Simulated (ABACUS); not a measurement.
Band-structure run, with input and output: Ta

The run: band-structure run of Ta (Im-3m, 1 atom in the cell). Method and program: Kohn-Sham DFT of a periodic cell, revTPSS, SG15 ONCV 1.2 PBE, no spin polarisation (ABACUS 3.10.1).

The structure derives from an entry of the Crystallography Open Database. It belongs to a series of runs on one base structure; here: bands on the converged density.

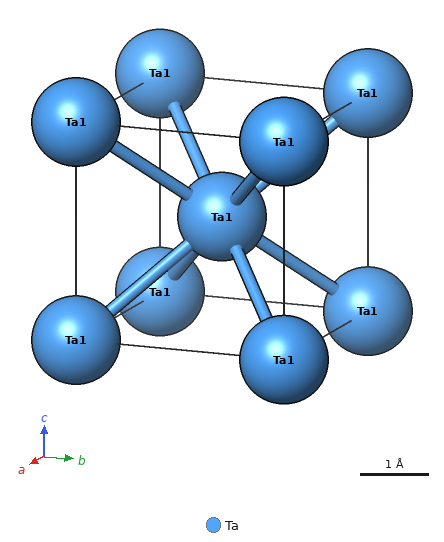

The input geometry (ball-and-stick view of the cell 2 times as large as that of the calculation, set on its symmetry axes, seen slightly off an axis; atoms are numbered from 1 in the order of the input). Near neighbours in the crystal (not all of them lie inside the picture): Ta has 8 Ta at 2.86 Å.

### Input
```
INPUT_PARAMETERS
suffix              Ta
calculation         nscf
basis_type          pw
pseudo_dir          ./
symmetry            -1
dft_functional      MGGA_X_REVTPSS+MGGA_C_REVTPSS
ecutwfc             69.0
pseudo_rcut         10
nspin               1
nbands              24
ks_solver           dav
smearing_method     fd
smearing_sigma      0.00367493
scf_thr             1e-08
scf_nmax            100
mixing_type         broyden
mixing_beta         0.7
mixing_tau          1
init_chg            file
pw_diag_thr         1e-07
out_band            1
kpar                4
```

### File STRU
```
ATOMIC_SPECIES
Ta 180.9479 Ta_ONCV_PBE-1.2.upf

LATTICE_CONSTANT
5.4048073095

LATTICE_VECTORS
-0.5773502692 0.5773502692 0.5773502692
0.5773502692 -0.5773502692 0.5773502692
0.5773502692 0.5773502692 -0.5773502692

ATOMIC_POSITIONS
Cartesian

Ta
0.0
1
0.0000000000 0.0000000000 0.0000000000 1 1 1
```

### File KPT
```
K_POINTS
8
Line
0.00000000 0.00000000 0.00000000 10 // G
0.50000000 -0.50000000 0.50000000 10 // H
0.00000000 0.00000000 0.50000000 10 // N
0.00000000 0.00000000 0.00000000 10 // G
0.25000000 0.25000000 0.25000000 10 // P
0.50000000 -0.50000000 0.50000000 1 // H
0.25000000 0.25000000 0.25000000 10 // P
0.00000000 0.00000000 0.50000000 1 // N
```

Run as:
```bash
OMP_NUM_THREADS=1 mpirun -np 4 abacus > log
```

### Log
```
ABACUS v3.10.1

               Atomic-orbital Based Ab-initio Computation at UStc

 ------------------------------------------------------------------------------------

 READING GENERAL INFORMATION
                           global_out_dir = OUT.Ta/
                           global_in_card = INPUT
                               pseudo_dir = ./
                              orbital_dir =
                                    DSIZE = 4
                                    GSIZE = 1

 READING UNITCELL INFORMATION
                                    ntype = 1
                  lattice constant (Bohr) = 5.40481
              lattice constant (Angstrom) = 2.8601

 READING ATOM TYPE 1
                               atom label = Ta
                      L=0, number of zeta = 1
                      L=1, number of zeta = 1
                      L=2, number of zeta = 1
             number of atom for this type = 1

                        TOTAL ATOM NUMBER = 1
CARTESIAN COORDINATES ( UNIT =       5.404807309500 Bohr ).
    atom                   x                   y                   z     mag                  vx                  vy                  vz
tauc_Ta1            0.0000000000        0.0000000000        0.0000000000  0.0000        0.0000000000        0.0000000000        0.0000000000

                          Volume (Bohr^3) = 121.54
                             Volume (A^3) = 18.0103

 Lattice vectors: (Cartesian coordinate: in unit of a_0)
             -0.57735            +0.57735            +0.57735
             +0.57735            -0.57735            +0.57735
             +0.57735            +0.57735            -0.57735
 Reciprocal vectors: (Cartesian coordinate: in unit of 2 pi/a_0)
                   +0           +0.866025           +0.866025
            +0.866025                  +0           +0.866025
            +0.866025           +0.866025                  +0
 The esolver type has been set to : ksdft_pw

                PAO radial cut off (Bohr) = 10

 Read in pseudopotential file is Ta_ONCV_PBE-1.2.upf
                     pseudopotential type = NC
          exchange-correlation functional = PBE
                 nonlocal core correction = 0
                        valence electrons = 27
                                     lmax = 3
                           number of zeta = 0
                     number of projectors = 8
                           L of projector = 0
                           L of projector = 0
                           L of projector = 1
                           L of projector = 1
                           L of projector = 2
                           L of projector = 2
                           L of projector = 3
                           L of projector = 3
 XC functional updated to : MGGA_X_REVTPSS+MGGA_C_REVTPSS
          exchange-correlation functional = MGGA_X_REVTPSS+MGGA_C_REVTPSS
     initial pseudo atomic orbital number = 0

 SETUP THE ELECTRONS NUMBER
            electron number of element Ta = 27
      total electron number of element Ta = 27
            AUTOSET number of electrons:  = 27
                           occupied bands = 14
                                   NBANDS = 24
                                   NLOCAL = 9

%%%%%%%%%%%%%%%%%%%%%%%%%%%%%%%%%%%%%%%%%%%%%%%%%%%%%%%%%%%%%%%%%%%%%%%%%%%%%%%%%%%%%%%%%%%%%%%%%%%%%%%%%%
 Warning: the number of valence electrons in pseudopotential > 5 for Ta: [Xe] 4f14 5d3 6s2
 Pseudopotentials with additional electrons can yield (more) accurate outcomes, but may be less efficient.
 If you're confident that your chosen pseudopotential is appropriate, you can safely ignore this warning.
%%%%%%%%%%%%%%%%%%%%%%%%%%%%%%%%%%%%%%%%%%%%%%%%%%%%%%%%%%%%%%%%%%%%%%%%%%%%%%%%%%%%%%%%%%%%%%%%%%%%%%%%%%

 SETUP THE PLANE WAVE BASIS
 energy cutoff for charge/potential (unit:Ry) = 276
            fft grid for charge/potential = [ 30, 30, 30 ]
                        fft grid division = [ 1, 1, 1 ]
        big fft grid for charge/potential = [ 30, 30, 30 ]
                                     nbxx = 27000
                                     nrxx = 27000

 SETUP PLANE WAVES FOR CHARGE/POTENTIAL
                    number of plane waves = 9453
                         number of sticks = 611

 PARALLEL PW FOR CHARGE/POTENTIAL
     PROC   COLUMNS(POT)             PW
        1            611           9453
 --------------- sum -------------------
        1            611           9453
                            number of |g| = 127
                                  max |g| = 204
                                  min |g| = 0

----------- Double Check Mixing Parameters Begin ------------
mixing_type: broyden
mixing_beta: 0.7
mixing_gg0: 1
mixing_gg0_min: 0.1
mixing_ndim: 8
----------- Double Check Mixing Parameters End ------------

 SETUP K-POINTS
                                    nspin = 1
                                   nkstot = 62
K-POINTS DIRECT COORDINATES
 KPOINTS    DIRECT_X    DIRECT_Y    DIRECT_Z  WEIGHT
       1  0.00000000  0.00000000  0.00000000  1.0000
       2  0.05000000 -0.05000000  0.05000000  1.0000
       3  0.10000000 -0.10000000  0.10000000  1.0000
       4  0.15000000 -0.15000000  0.15000000  1.0000
       5  0.20000000 -0.20000000  0.20000000  1.0000
       6  0.25000000 -0.25000000  0.25000000  1.0000
       7  0.30000000 -0.30000000  0.30000000  1.0000
       8  0.35000000 -0.35000000  0.35000000  1.0000
       9  0.40000000 -0.40000000  0.40000000  1.0000
      10  0.45000000 -0.45000000  0.45000000  1.0000
      11  0.50000000 -0.50000000  0.50000000  1.0000
      12  0.45000000 -0.45000000  0.50000000  1.0000
      13  0.40000000 -0.40000000  0.50000000  1.0000
      14  0.35000000 -0.35000000  0.50000000  1.0000
      15  0.30000000 -0.30000000  0.50000000  1.0000
      16  0.25000000 -0.25000000  0.50000000  1.0000
      17  0.20000000 -0.20000000  0.50000000  1.0000
      18  0.15000000 -0.15000000  0.50000000  1.0000
      19  0.10000000 -0.10000000  0.50000000  1.0000
      20  0.05000000 -0.05000000  0.50000000  1.0000
      21  0.00000000  0.00000000  0.50000000  1.0000
      22  0.00000000  0.00000000  0.45000000  1.0000
      23  0.00000000  0.00000000  0.40000000  1.0000
      24  0.00000000  0.00000000  0.35000000  1.0000
      25  0.00000000  0.00000000  0.30000000  1.0000
      26  0.00000000  0.00000000  0.25000000  1.0000
      27  0.00000000  0.00000000  0.20000000  1.0000
      28  0.00000000  0.00000000  0.15000000  1.0000
      29  0.00000000  0.00000000  0.10000000  1.0000
      30  0.00000000  0.00000000  0.05000000  1.0000
[... 32 further k points ...]

           k-point number in this process = 16
       minimum distributed K point number = 15

[... K-POINTS CARTESIAN COORDINATES: 16 rows ...]

[... K-POINTS DIRECT COORDINATES: 16 rows ...]

 SETUP PLANE WAVES FOR WAVE FUNCTIONS
     energy cutoff for wavefunc (unit:Ry) = 69
              fft grid for wave functions = [ 30, 30, 30 ]
                    number of plane waves = 1601
                         number of sticks = 181

 PARALLEL PW FOR WAVE FUNCTIONS
     PROC   COLUMNS(POT)             PW
        1            181           1601
 --------------- sum -------------------
        1            181           1601

 SETUP NONLOCAL PSEUDOPOTENTIALS IN PLANE WAVE BASIS
 Ta non-local projectors:
 projector 1 L=0
 projector 2 L=0
 projector 3 L=1
 projector 4 L=1
 projector 5 L=2
 projector 6 L=2
 projector 7 L=3
 projector 8 L=3
      TOTAL NUMBER OF NONLOCAL PROJECTORS = 32

 Init Non-Local PseudoPotential table :
 Init Non-Local-Pseudopotential done.

                                     npwx = 1205

 -------------------------------------------
 NONSELF-CONSISTENT
 -------------------------------------------
                                 init_chg = file
 try to read charge from file
 Read in the charge density: OUT.Ta//Ta-CHARGE-DENSITY.restart
 try to read kinetic energy density from file
 Read in the kinetic energy density: OUT.Ta//Ta-TAU-DENSITY.restart

 PW ALGORITHM --------------- ION=   1  ELEC=   1--------------------------------
 k(1/62) Iter steps (avg)=11 threshold=1e-07
 k(2/62) Iter steps (avg)=12 threshold=1e-07
 k(3/62) Iter steps (avg)=11 threshold=1e-07
 k(4/62) Iter steps (avg)=11 threshold=1e-07
 k(5/62) Iter steps (avg)=12 threshold=1e-07
 k(6/62) Iter steps (avg)=15 threshold=1e-07
 k(7/62) Iter steps (avg)=11 threshold=1e-07
 k(8/62) Iter steps (avg)=12 threshold=1e-07
 k(9/62) Iter steps (avg)=12 threshold=1e-07
 k(10/62) Iter steps (avg)=14 threshold=1e-07
 k(11/62) Iter steps (avg)=12 threshold=1e-07
 k(12/62) Iter steps (avg)=18 threshold=1e-07
 k(13/62) Iter steps (avg)=13 threshold=1e-07
 k(14/62) Iter steps (avg)=12 threshold=1e-07
 k(15/62) Iter steps (avg)=12 threshold=1e-07
 k(16/62) Iter steps (avg)=11 threshold=1e-07
[... levels at 16 k points of this process ...]

 Density error is 0.00000000000
                          Error Threshold = 1.00000000000e-07
----------------------------------------------------------
     Energy           Rydberg                 eV
----------------------------------------------------------
 E_KohnSham     -496.1225421875      -6750.0934799950
 E_KS(sigma->0) -496.1217952355      -6750.0833171918
 E_Harris       -496.1225421875      -6750.0934799950
 E_band         14.0877304730        191.6734063211
 E_one_elec     -128.8233696071      -1752.7318622170
 E_Hartree      97.7762832324        1330.3145812221
 E_xc           -39.9771378001       -543.9168638121
 E_Ewald        -425.0968241087      -5783.7390095816
 E_entropy(-TS) -0.0014939040        -0.0203256063
 E_descf        0.0000000000         0.0000000000
 E_exx          0.0000000000         0.0000000000
 E_Fermi        2.2303915425         30.3460337493
----------------------------------------------------------

 charge density convergence is achieved
 final etot is -6750.0934800 eV
 EFERMI = 30.346033749 eV

 STATE ENERGY(eV) AND OCCUPATIONS    NSPIN == 1
 1/16 kpoint (Cartesian) = 0.0000 0.0000 0.0000 (1205 pws)
       1       -37.8468      0.0322581
       2       -3.54880      0.0322581
       3       -3.54880      0.0322581
       4       -3.54880      0.0322581
       5        10.9941      0.0322581
       6        10.9941      0.0322581
       7        10.9941      0.0322581
       8        11.0467      0.0322581
       9        11.0467      0.0322581
      10        11.0467      0.0322581
      11        11.0839      0.0322581
      12        21.7346      0.0322581
      13        30.4052     0.00756752
      14        30.4052     0.00756752
      15        30.4052     0.00756750
      16        33.6559    5.74388e-31
      17        33.6559    5.74386e-31
      18        44.2551        0.00000
      19        44.2551        0.00000
      20        44.2551        0.00000
      21        55.4048        0.00000
      22        55.4048        0.00000
      23        57.9619        0.00000
      24        57.9619        0.00000

 2/16 kpoint (Cartesian) = 0.0000 0.086603 0.0000 (1185 pws)
       1       -37.8413      0.0322581
       2       -3.59137      0.0322581
       3       -3.56791      0.0322581
       4       -3.56791      0.0322581
       5        10.9954      0.0322581
       6        10.9963      0.0322581
       7        10.9963      0.0322581
       8        11.0444      0.0322581
       9        11.0460      0.0322581
      10        11.0460      0.0322581
      11        11.0806      0.0322581
      12        21.9572      0.0322581
      13        30.3723      0.0119892
      14        30.3723      0.0119892
      15        30.5115     0.00113720
      16        33.2769    1.12546e-27
      17        33.7847    4.37299e-32
      18        44.6395        0.00000
      19        44.6395        0.00000
      20        44.6741        0.00000
      21        52.8865        0.00000
      22        55.7017        0.00000
      23        57.7417        0.00000
      24        57.7417        0.00000

 3/16 kpoint (Cartesian) = 0.0000 0.17321 0.0000 (1189 pws)
       1       -37.8255      0.0322581
       2       -3.70741      0.0322581
       3       -3.62363      0.0322581
       4       -3.62363      0.0322581
       5        10.9994      0.0322581
       6        11.0027      0.0322581
       7        11.0027      0.0322581
       8        11.0382      0.0322581
       9        11.0438      0.0322581
      10        11.0438      0.0322581
      11        11.0713      0.0322581
      12        22.5979      0.0322581
      13        30.3152      0.0209481
      14        30.3152      0.0209481
      15        30.8270    2.14145e-06
      16        32.3221    2.21373e-19
      17        34.1368    3.82409e-35
      18        45.7221        0.00000
      19        45.7339        0.00000
      20        45.7339        0.00000
      21        49.4756        0.00000
      22        56.6142        0.00000
      23        56.9414        0.00000
      24        56.9414        0.00000

 4/16 kpoint (Cartesian) = 0.0000 0.25981 0.0000 (1164 pws)
       1       -37.8015      0.0322581
       2       -3.86703      0.0322581
       3       -3.71121      0.0322581
       4       -3.71121      0.0322581
       5        11.0059      0.0322581
       6        11.0121      0.0322581
       7        11.0121      0.0322581
       8        11.0294      0.0322581
       9        11.0405      0.0322581
      10        11.0405      0.0322581
      11        11.0570      0.0322581
      12        23.5766      0.0322581
      13        30.3285      0.0189336
      14        30.3285      0.0189336
      15        31.1097    7.50733e-09
      16        31.3409    7.36107e-11
      17        34.5840    4.99081e-39
      18        46.5353        0.00000
      19        47.0215        0.00000
      20        47.3644        0.00000
      21        47.3644        0.00000
      22        55.4259        0.00000
      23        55.4259        0.00000
      24        58.1846        0.00000

 5/16 kpoint (Cartesian) = 0.0000 0.34641 0.0000 (1184 pws)
       1       -37.7722      0.0322581
       2       -4.03392      0.0322581
       3       -3.82284      0.0322581
       4       -3.82284      0.0322581
       5        11.0147      0.0322581
       6        11.0202      0.0322581
       7        11.0224      0.0322581
       8        11.0224      0.0322581
       9        11.0369      0.0322581
      10        11.0369      0.0322581
      11        11.0397      0.0322581
      12        24.7573      0.0322581
      13        29.8633      0.0322560
      14        30.5076     0.00122570
      15        30.5076     0.00122570
      16        32.0336    7.09064e-17
      17        34.8523    2.33413e-41
      18        44.5954        0.00000
      19        48.3097        0.00000
      20        49.0524        0.00000
      21        49.0524        0.00000
      22        53.7246        0.00000
      23        53.7246        0.00000
      24        60.4208        0.00000

 6/16 kpoint (Cartesian) = 0.0000 0.43301 0.0000 (1180 pws)
       1       -37.7409      0.0322581
       2       -4.17723      0.0322581
       3       -3.94809      0.0322581
       4       -3.94809      0.0322581
       5        11.0125      0.0322581
       6        11.0212      0.0322581
       7        11.0254      0.0322581
       8        11.0269      0.0322581
       9        11.0269      0.0322581
      10        11.0386      0.0322581
      11        11.0386      0.0322581
      12        25.9189      0.0322581
      13        28.7063      0.0322581
      14        30.9220    3.20775e-07
      15        30.9220    3.20774e-07
      16        32.8735    3.59353e-24
      17        34.6952    5.39506e-40
      18        44.1033        0.00000
      19        48.8937        0.00000
      20        48.8937        0.00000
      21        49.4749        0.00000
      22        53.9642        0.00000
      23        53.9642        0.00000
      24        59.5707        0.00000

[... levels at 10 further k points ...]

 --------------------------------------------
 !FINAL_ETOT_IS -6750.093479994991 eV
 --------------------------------------------

 Output bands in file: OUT.Ta/BANDS_1.dat
```

### Standard output
```
ABACUS v3.10.1

               Atomic-orbital Based Ab-initio Computation at UStc

 dft_functional readin is: MGGA_X_REVTPSS+MGGA_C_REVTPSS
 dft_functional in pseudopot file is: PBE
 Please make sure this is what you need

%%%%%%%%%%%%%%%%%%%%%%%%%%%%%%%%%%%%%%%%%%%%%%%%%%%%%%%%%%%%%%%%%%%%%%%%%%%%%%%%%%%%%%%%%%%%%%%%%%%%%%%%%
 Warning: the number of valence electrons in pseudopotential > 5 for Ta: [Xe] 4f14 5d3 6s2
 Pseudopotentials with additional electrons can yield (more) accurate outcomes, but may be less efficient.
 If you're confident that your chosen pseudopotential is appropriate, you can safely ignore this warning.
%%%%%%%%%%%%%%%%%%%%%%%%%%%%%%%%%%%%%%%%%%%%%%%%%%%%%%%%%%%%%%%%%%%%%%%%%%%%%%%%%%%%%%%%%%%%%%%%%%%%%%%%%

 UNIFORM GRID DIM        : 30 * 30 * 30
 UNIFORM GRID DIM(BIG)   : 30 * 30 * 30
func,idMGGA_X_REVTPSS 212
func,idMGGA_C_REVTPSS 241
 ---------------------------------------------------------
 ---------------------------------------------------------
 SPIN    KPOINTS         PROCESSORS  THREADS
 1       62              4           4
 ---------------------------------------------------------
 Use plane wave basis
 ---------------------------------------------------------
 ELEMENT NATOM       XC
 Ta      1
 ---------------------------------------------------------
 Initial plane wave basis and FFT box
 ---------------------------------------------------------
 -------------------------------------------
 NONSELF-CONSISTENT :
 -------------------------------------------
 START CHARGE      : file
 ITER       ETOT/eV          EDIFF/eV         DRHO         DKIN     TIME/s
 DA1     -6.75009348e+03   0.00000000e+00   0.0000e+00   0.0000e+00   6.73
```

### Key numbers

```tsv
quantity	value
outcome	converged
space group (tolerance 0.01 Å)	Im-3m (229)
electrons treated	27
Fermi energy of the self-consistent step	29.506 eV
hardware	4 threads of Intel Xeon (Granite Rapids), 16 GiB of memory available, shared host
wall time	7 s (CPU time 28 s)
peak memory	0.36 GiB
```

### Remarks

Spin–orbit coupling is left out, which matters for Ta.
